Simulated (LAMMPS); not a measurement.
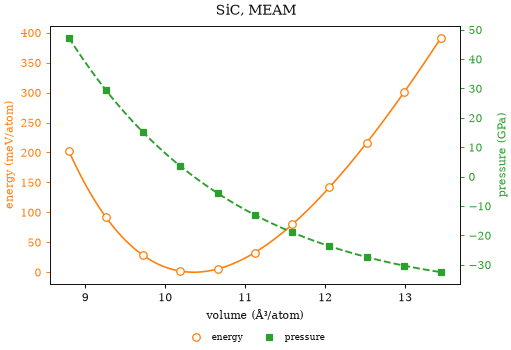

The picture above shows the energy and pressure against volume for SiC, space group F-43m (No. 216).

Structure:
```xyz
2
Lattice="0.0000 2.1790 2.1790 2.1790 0.0000 2.1790 2.1790 2.1790 0.0000" Properties=species:S:1:pos:R:3 pbc="T T T"
Si    0.0000    0.0000    0.0000
C     3.2685    3.2685    3.2685
```

Computed with LAMMPS 22 Jul 2025 update 4: interatomic potential or force field; energies at scaled volumes of the given cell, shape and fractions fixed unless a setting frees them, counted from the fit's minimum, third-order Birch-Murnaghan fit.

```tsv
setting	value
method	MEAM
potentials	SiC.meam
```

**Give the fitted equation-of-state parameters.**

A third-order Birch–Murnaghan fit gives V0 = 10.36 Å³/atom, B0 = 210 GPa and B′ = 4.0.

**How does the pressure vary with volume?**

It falls from 47.30 GPa at volume 8.79 Å³/atom to −32.53 GPa at 13.45 Å³/atom, and changes sign near 10.37 Å³/atom.

The computed values:

```
volume (Å³/atom)  energy (meV/atom)  pressure (GPa)
            8.79                202           47.30
            9.26                 92           29.38
            9.73                 28           15.04
           10.19                  2            3.55
           10.66                  5           -5.67
           11.12                 33          -13.05
           11.59                 80          -18.96
           12.05                142          -23.65
           12.52                216          -27.37
           12.98                300          -30.28
           13.45                392          -32.53
```

Timing: the LAMMPS run behind this took 0.09 s (wall time) on one thread of Arm Neoverse V2. Launch command: `lmp -in in.lammps -log none -nocite`. The host was shared with other jobs, which can slow a run.
